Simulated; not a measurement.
# Structure of Se

Se, cubic, space group Fd3̄m (No. 227), with a = 6.222 Å. This is the relaxed structure, by PBEsol.

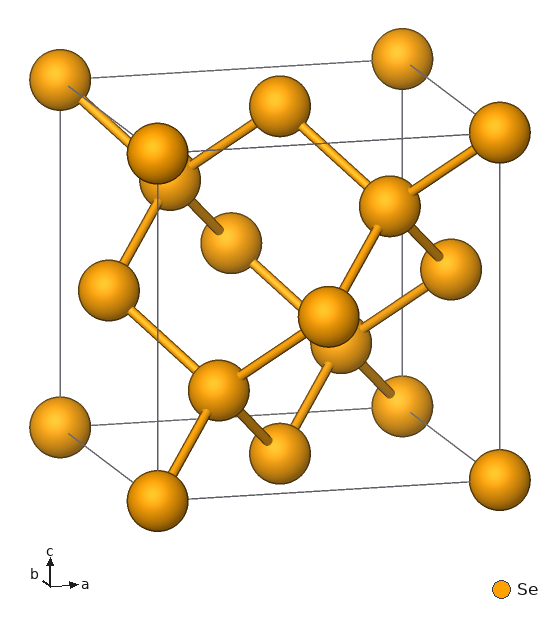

Thin lines mark the conventional cell.

Around each Se lie four Se, at the corners of a regular tetrahedron, 2.69 Å away. The bonds link all atoms into one three-dimensional net.

With 8 formula units in a cell of 240.9 Å³ the density is 4.35 g/cm³. Se normally takes another structure (P3₁21).

The underlying crystal structure is not the ambient form of Se, or its cell was measured under non-ambient conditions.

Measured cost: 4.7 s on 4 threads of Intel Xeon Platinum 8488C (Sapphire Rapids), shared host (cell relaxation, PBEsol, Se, 2 atoms, k-mesh 12×12×12, cutoff 420 eV).
